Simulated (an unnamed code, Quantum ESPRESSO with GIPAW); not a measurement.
# 29Si and 17O NMR of SiO2, calculated

Aim: the magnetic shielding tensor of every site in SiO2 and the field gradients at its nuclei.

Calculated with Quantum ESPRESSO with GIPAW 8.0dev (patched build); DFT, PBEsol, plane-wave PAW (pslibrary 1.0.0 recipes), scalar-relativistic, GIPAW; a patched development version of the program.

## Step 1: The structure

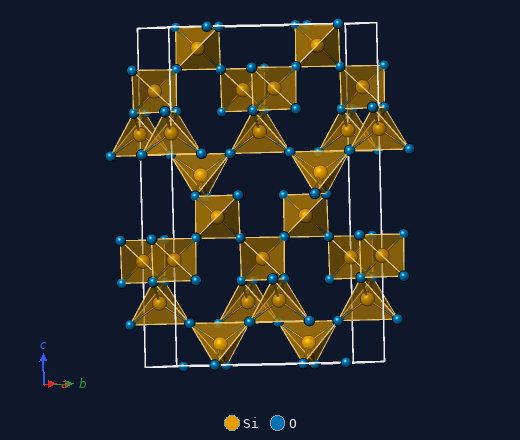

Start, viewed slightly off an axis; silicon orange, oxygen blue. This picture shows the conventional cell, with its axes. Bonds to atoms that aren't drawn are left out. Some periodic images of atoms are drawn too.

The cell is a computed entry of the Materials Project; it need not be the form that is stable at ambient conditions.

This structure had its atoms relaxed beforehand (DFT, PBEsol, plane-wave PAW (pslibrary 1.0.0 recipes), Quantum ESPRESSO with GIPAW), starting from the database entry, since shieldings follow bond lengths closely.

## Step 2: Ground state

GIPAW is a response on top of the ground state, so the wavefunctions come first. Their errors pass straight into the induced current, hence the tight threshold. No empty states are asked for: the response is solved without them. The mesh has a spacing of 0.39 Å⁻¹ at most, and the FFT grid is set by hand so that the symmetry maps it on itself, as gipaw.x requires. The PAW files were made with ld1.x from the pslibrary 1.0.0 recipes, with GIPAW reconstruction switched on.

File scf.in:

```
&control
  calculation = 'scf'
  prefix = 'x'
  outdir = './tmp/'
  pseudo_dir = './'
/
&system
  ibrav = 0
  nat = 12
  ntyp = 2
  ecutwfc = 55
  ecutrho = 330
  nbnd = 32
  nr1 = 100
  nr2 = 100
  nr3 = 100
/
&electrons
  conv_thr = 1.0d-10
  mixing_beta = 0.7
  electron_maxstep = 100
/
ATOMIC_SPECIES
  Si 28.085 Si.pbesol-n-kjpaw_psl.1.0.0-gipaw.UPF
  O 15.999 O.pbesol-n-kjpaw_psl.1.0.0-gipaw.UPF
CELL_PARAMETERS angstrom
  0.00000000 4.71625711 7.36277537
  2.35958067 0.00000000 7.36277537
  2.35958067 4.71625711 0.00000000
ATOMIC_POSITIONS crystal
  Si 0.93710125 0.93710125 0.56289875
  Si 0.68710125 0.68710125 0.31289875
  Si 0.31289875 0.31289875 0.68710125
  Si 0.56289875 0.56289875 0.93710125
  O 0.06569147 0.43430853 0.06569147
  O 0.43430853 0.06569147 0.43430853
  O 0.81569147 0.18430853 0.81569147
  O 0.18430853 0.81569147 0.18430853
  O 0.12500000 0.62500000 0.62500000
  O 0.62500000 0.62500000 0.62500000
  O 0.62500000 0.62500000 0.12500000
  O 0.62500000 0.12500000 0.62500000
K_POINTS automatic
  4 4 4 0 0 0
```

Launch:

```console
mpirun -np 4 pw.x -nk 4 -in scf.in > scf.out
```

Output:

```text
using ibrav=0 with symmetry is DISCOURAGED, use correct ibrav instead

     bravais-lattice index     =            0
     lattice parameter (alat)  =      16.5233  a.u.
     unit-cell volume          =    1105.8608 (a.u.)^3
     number of atoms/cell      =           12
     number of atomic types    =            2
     number of electrons       =        64.00
     number of Kohn-Sham states=           32
     kinetic-energy cutoff     =      55.0000  Ry
     charge density cutoff     =     330.0000  Ry
     scf convergence threshold =      1.0E-10
     mixing beta               =       0.7000
     number of iterations used =            8  plain     mixing
     Exchange-correlation= SLA-PW-PSX-PSC
                           (   1   4  10   8   0   0   0)
[...]
Si                4.00    28.08500     Si( 1.00)
     O                 6.00    15.99900     O ( 1.00)

      8 Sym. Ops., with inversion, found ( 4 have fractional translation)
[...]
number of k points=    18
[...]
Dense  grid:   111943 G-vectors     FFT dimensions: ( 100, 100, 100)

     Smooth grid:    60919 G-vectors     FFT dimensions: (  80,  72,  48)

     Check: negative core charge=   -0.000003

     Initial potential from superposition of free atoms

     starting charge      63.9978, renormalised to      64.0000
     Starting wfcs are   48 randomized atomic wfcs

     Self-consistent Calculation

     iteration #  1     ecut=    55.00 Ry     beta= 0.70
     Davidson diagonalization with overlap
     ethr =  1.00E-02,  avg # of iterations =  2.0

     total energy              =    -510.48031288 Ry
     estimated scf accuracy    <       3.75099913 Ry

     iteration #  2     ecut=    55.00 Ry     beta= 0.70
     Davidson diagonalization with overlap
     ethr =  5.86E-03,  avg # of iterations =  7.1

     total energy              =    -512.86347878 Ry
     estimated scf accuracy    <       1.54453372 Ry

     iteration #  3     ecut=    55.00 Ry     beta= 0.70
     Davidson diagonalization with overlap
     ethr =  2.41E-03,  avg # of iterations =  2.1

     total energy              =    -512.77052812 Ry
     estimated scf accuracy    <       0.43631908 Ry

[...]
total energy              =    -513.17893686 Ry
[...]
iteration # 27     ecut=    55.00 Ry     beta= 0.70
     Davidson diagonalization with overlap
     ethr =  4.10E-11,  avg # of iterations =  1.1

     total energy              =    -513.17893686 Ry
     estimated scf accuracy    <          8.2E-09 Ry

     iteration # 28     ecut=    55.00 Ry     beta= 0.70
     Davidson diagonalization with overlap
     ethr =  1.28E-11,  avg # of iterations =  3.3

     End of self-consistent calculation
     [one-electron energies left out]

!    total energy              =    -513.17893686 Ry
     total all-electron energy =     -3517.605913 Ry
     estimated scf accuracy    <          8.0E-11 Ry

     The total energy is the sum of the following terms:
     one-electron contribution =    -157.71236922 Ry
     hartree contribution      =     113.08293701 Ry
     xc contribution           =     -84.85391103 Ry
     ewald contribution        =    -172.12330243 Ry
     one-center paw contrib.   =    -211.57229119 Ry

     convergence has been achieved in  28 iterations
[...]
JOB DONE.
```

Run time: 3.8 min. Hardware: 4 MPI ranks of Arm Neoverse V1, shared host; peak memory 1.2 GiB.

It converged in 28 cycles to an estimated accuracy of 8e-11 Ry, on 18 irreducible k-points.

## Step 3: Magnetic response

A uniform field breaks periodicity, so gipaw.x applies it as a wave of small q and takes the limit. It solves for the first-order states, builds the induced current and gets the field at each nucleus by Biot–Savart; the PAW spheres add what the smooth waves miss near the nuclei. pawproj makes the reconstruction use the PAW data sets' own projectors.

File nmr.in:

```
&inputgipaw
  job = 'nmr'
  prefix = 'x'
  tmp_dir = './tmp/'
  restart_mode = 'from_scratch'
  verbosity = 'low'
  q_gipaw = 0.01
  spline_ps = .true.
  conv_threshold = 1.0d-11
  use_nmr_macroscopic_shape = .false.
  pawproj(1) = .true.
  pawproj(2) = .true.
/
```

Launch:

```console
mpirun -np 4 gipaw.x -in nmr.in > nmr.out
```

Output:

```text
[banner, memory and clock lines left out]
[a note of our patched build left out]

     Parallelizing q-star over 1 images

     IMPORTANT: XC functional enforced from input :
     Exchange-correlation= PBESOL
                           (   1   4  10   8   0   0   0)
     Any further DFT definition will be discarded
     Please, verify this is what you really want

     Check: negative core charge=   -0.000003
[...]
alpha_pv=     38.6482 eV

     spline_ps is .false., expect some extrapolation errors

     q-space interpolation up to    66.00 Rydberg

     GIPAW job: nmr
     NMR macroscopic correction: no
[...]
Computing the magnetic susceptibility     isolve=0    ethr=  0.1000E-10
     Starting from scratch
     k-point #    1 of    18      pool #  1    cpu time:       1.4
[...]
End of magnetic susceptibility calculation

     f-sum rule (1st term):
           -60.2747          0.0000         -0.0000
             0.0000        -60.2718          0.0000
             0.0000         -0.0000        -60.2724

     f-sum rule (2nd term):
            -1.3827          0.0000          0.0000
            -0.0000         -1.3872          0.0000
            -0.0000          0.0000         -1.3841

     f-sum rule (should be   -61.6533):
           -61.6574          0.0000         -0.0000
             0.0000        -61.6590          0.0000
             0.0000         -0.0000        -61.6565

[... susceptibilities left out ...]
     Contributions to the NMR chemical shifts: -------------------------------

     Macroscopic shape contribution in ppm:                    0.00
             0.0000          0.0000          0.0000
             0.0000          0.0000          0.0000
             0.0000          0.0000          0.0000

     Core contribution in ppm:

     Atom  1  Si  pos: (  0.404788  0.809077  1.578190)  core sigma:         836.91
     Atom  2  Si  pos: (  0.269858  0.539385  1.157160)  core sigma:         836.91
     Atom  3  Si  pos: (  0.269858  0.539385  0.526959)  core sigma:         836.91
     Atom  4  Si  pos: (  0.404788  0.809077  0.947988)  core sigma:         836.91
     Atom  5  O   pos: (  0.134929  0.070866  0.421030)  core sigma:         270.50
     Atom  6  O   pos: (  0.134929  0.468519  0.421030)  core sigma:         270.50
     Atom  7  O   pos: (  0.269858  0.879943  0.842059)  core sigma:         270.50
     Atom  8  O   pos: (  0.269858  0.198826  0.842059)  core sigma:         270.50
     Atom  9  O   pos: (  0.337323  0.404539  0.631545)  core sigma:         270.50
     Atom 10  O   pos: (  0.337323  0.674231  1.052574)  core sigma:         270.50
     Atom 11  O   pos: (  0.202394  0.404539  1.052574)  core sigma:         270.50
     Atom 12  O   pos: (  0.202394  0.674231  0.631545)  core sigma:         270.50

     Bare contribution in ppm:

     Atom  1  Si  pos: (  0.404788  0.809077  1.578190)  bare sigma:         -26.63
[...]
Atom  2  Si  pos: (  0.269858  0.539385  1.157160)  bare sigma:         -26.63
[...]
Atom  3  Si  pos: (  0.269858  0.539385  0.526959)  bare sigma:         -26.63
[...]
Atom  4  Si  pos: (  0.404788  0.809077  0.947988)  bare sigma:         -26.63
[...]
Atom  5  O   pos: (  0.134929  0.070866  0.421030)  bare sigma:          57.51
[...]
Atom  6  O   pos: (  0.134929  0.468519  0.421030)  bare sigma:          57.51
[...]
Atom  7  O   pos: (  0.269858  0.879943  0.842059)  bare sigma:          57.51
[...]
Atom  8  O   pos: (  0.269858  0.198826  0.842059)  bare sigma:          57.51
[...]
Atom  9  O   pos: (  0.337323  0.404539  0.631545)  bare sigma:          61.64
[...]
Atom 10  O   pos: (  0.337323  0.674231  1.052574)  bare sigma:          61.64
[...]
Atom 11  O   pos: (  0.202394  0.404539  1.052574)  bare sigma:          61.64
[...]
Atom 12  O   pos: (  0.202394  0.674231  0.631545)  bare sigma:          61.64
[...]
Diamagnetic contribution in ppm:

     Atom  1  Si  pos: (  0.404788  0.809077  1.578190)  dia sigma:           1.89
[...]
Atom  2  Si  pos: (  0.269858  0.539385  1.157160)  dia sigma:           1.89
[...]
Atom  3  Si  pos: (  0.269858  0.539385  0.526959)  dia sigma:           1.89
[...]
Atom  4  Si  pos: (  0.404788  0.809077  0.947988)  dia sigma:           1.89
[...]
Atom  5  O   pos: (  0.134929  0.070866  0.421030)  dia sigma:          18.37
[...]
Atom  6  O   pos: (  0.134929  0.468519  0.421030)  dia sigma:          18.37
[...]
Atom  7  O   pos: (  0.269858  0.879943  0.842059)  dia sigma:          18.37
[...]
Atom  8  O   pos: (  0.269858  0.198826  0.842059)  dia sigma:          18.37
[...]
Atom  9  O   pos: (  0.337323  0.404539  0.631545)  dia sigma:          18.76
[...]
Atom 10  O   pos: (  0.337323  0.674231  1.052574)  dia sigma:          18.76
[...]
Atom 11  O   pos: (  0.202394  0.404539  1.052574)  dia sigma:          18.76
[...]
Atom 12  O   pos: (  0.202394  0.674231  0.631545)  dia sigma:          18.76
[...]
Paramagnetic contribution in ppm:

     Atom  1  Si  pos: (  0.404788  0.809077  1.578190)  para sigma:        -375.66
[...]
Atom  2  Si  pos: (  0.269858  0.539385  1.157160)  para sigma:        -375.66
[...]
Atom  3  Si  pos: (  0.269858  0.539385  0.526959)  para sigma:        -375.66
[...]
Atom  4  Si  pos: (  0.404788  0.809077  0.947988)  para sigma:        -375.66
[...]
Atom  5  O   pos: (  0.134929  0.070866  0.421030)  para sigma:          59.66
[...]
Atom  6  O   pos: (  0.134929  0.468519  0.421030)  para sigma:          59.66
[...]
Atom  7  O   pos: (  0.269858  0.879943  0.842059)  para sigma:          59.66
[...]
Atom  8  O   pos: (  0.269858  0.198826  0.842059)  para sigma:          59.66
[...]
Atom  9  O   pos: (  0.337323  0.404539  0.631545)  para sigma:          68.96
[...]
Atom 10  O   pos: (  0.337323  0.674231  1.052574)  para sigma:          68.96
[...]
Atom 11  O   pos: (  0.202394  0.404539  1.052574)  para sigma:          68.96
[...]
Atom 12  O   pos: (  0.202394  0.674231  0.631545)  para sigma:          68.96
[...]
Paramagnetic US occ-occ contribution in ppm:

     Atom  1  Si  pos: (  0.404788  0.809077  1.578190)  para_oo sigma:          -3.66
[...]
Atom  2  Si  pos: (  0.269858  0.539385  1.157160)  para_oo sigma:          -3.66
[...]
Atom  3  Si  pos: (  0.269858  0.539385  0.526959)  para_oo sigma:          -3.66
[...]
Atom  4  Si  pos: (  0.404788  0.809077  0.947988)  para_oo sigma:          -3.66
[...]
Atom  5  O   pos: (  0.134929  0.070866  0.421030)  para_oo sigma:          -2.19
[...]
Atom  6  O   pos: (  0.134929  0.468519  0.421030)  para_oo sigma:          -2.19
[...]
Atom  7  O   pos: (  0.269858  0.879943  0.842059)  para_oo sigma:          -2.19
[...]
Atom  8  O   pos: (  0.269858  0.198826  0.842059)  para_oo sigma:          -2.19
[...]
Atom  9  O   pos: (  0.337323  0.404539  0.631545)  para_oo sigma:          -2.19
[...]
Atom 10  O   pos: (  0.337323  0.674231  1.052574)  para_oo sigma:          -2.19
[...]
Atom 11  O   pos: (  0.202394  0.404539  1.052574)  para_oo sigma:          -2.19
[...]
Atom 12  O   pos: (  0.202394  0.674231  0.631545)  para_oo sigma:          -2.19
[...]
Paramagnetic US L_R Q_R contribution in ppm:

     Atom  1  Si  pos: (  0.404788  0.809077  1.578190)  para_lq sigma:           2.34
[...]
Atom  2  Si  pos: (  0.269858  0.539385  1.157160)  para_lq sigma:           2.34
[...]
Atom  3  Si  pos: (  0.269858  0.539385  0.526959)  para_lq sigma:           2.34
[...]
Atom  4  Si  pos: (  0.404788  0.809077  0.947988)  para_lq sigma:           2.34
[...]
Atom  5  O   pos: (  0.134929  0.070866  0.421030)  para_lq sigma:        -202.86
[...]
Atom  6  O   pos: (  0.134929  0.468519  0.421030)  para_lq sigma:        -202.86
[...]
Atom  7  O   pos: (  0.269858  0.879943  0.842059)  para_lq sigma:        -202.86
[...]
Atom  8  O   pos: (  0.269858  0.198826  0.842059)  para_lq sigma:        -202.86
[...]
Atom  9  O   pos: (  0.337323  0.404539  0.631545)  para_lq sigma:        -202.30
[...]
Atom 10  O   pos: (  0.337323  0.674231  1.052574)  para_lq sigma:        -202.30
[...]
Atom 11  O   pos: (  0.202394  0.404539  1.052574)  para_lq sigma:        -202.30
[...]
Atom 12  O   pos: (  0.202394  0.674231  0.631545)  para_lq sigma:        -202.30
[...]
Total NMR chemical shifts in ppm: ---------------------------------------
     (adopting the Simpson convention for anisotropy and asymmetry)-----------

     Atom  1  Si  pos: (  0.404788  0.809077  1.578190)  Total sigma:         435.19
           437.6109         13.1242          0.0000
            -7.4221        430.2513          0.0000
            -0.0000          0.0000        437.7002

     Si      1    anisotropy:     -8.87    eta:    0.1499
[...]
Atom  2  Si  pos: (  0.269858  0.539385  1.157160)  Total sigma:         435.19
[... its tensor is left out ...]
     Atom  3  Si  pos: (  0.269858  0.539385  0.526959)  Total sigma:         435.19
[... its tensor is left out ...]
     Atom  4  Si  pos: (  0.404788  0.809077  0.947988)  Total sigma:         435.19
[... its tensor is left out ...]
     Atom  5  O   pos: (  0.134929  0.070866  0.421030)  Total sigma:         200.99
           219.2637          0.0000        -35.9061
             0.0000        183.4104         -0.0000
           -36.5858         -0.0000        200.3054

     O       5    anisotropy:     69.38    eta:    0.2398
[...]
Atom  6  O   pos: (  0.134929  0.468519  0.421030)  Total sigma:         200.99
[... its tensor is left out ...]
     Atom  7  O   pos: (  0.269858  0.879943  0.842059)  Total sigma:         200.99
[... its tensor is left out ...]
     Atom  8  O   pos: (  0.269858  0.198826  0.842059)  Total sigma:         200.99
[... its tensor is left out ...]
     Atom  9  O   pos: (  0.337323  0.404539  0.631545)  Total sigma:         215.37
           189.1573        -19.8857         14.3746
           -22.7673        237.7403        -41.4666
            15.7989        -40.1421        219.2248

     O       9    anisotropy:     93.91    eta:    0.0944
[...]
Atom 10  O   pos: (  0.337323  0.674231  1.052574)  Total sigma:         215.37
[... its tensor is left out ...]
     Atom 11  O   pos: (  0.202394  0.404539  1.052574)  Total sigma:         215.37
[... its tensor is left out ...]
     Atom 12  O   pos: (  0.202394  0.674231  0.631545)  Total sigma:         215.37
[... its tensor is left out ...]
```

Elapsed: 21 min, on 4 MPI ranks; peak memory 0.94 GiB.

(Part 1 of 2 ends here.)

[Banner, clock, file and message-heading lines were taken out of the pw.x and gipaw.x logs.]

[Logs are printed without paths, hosts, clocks, repeated set-up lines and the standing remarks that a program may print on its own settings, such as how far it seeks lower states.]

[Hosts, paths, dates, database ids (printed as entryN), source tags and the programs' standing remarks are cut or masked in the printed files.]

[Where no reference line passes its bar on scatter, no shift is given, so a measured shift of this compound may stand uncompared.]
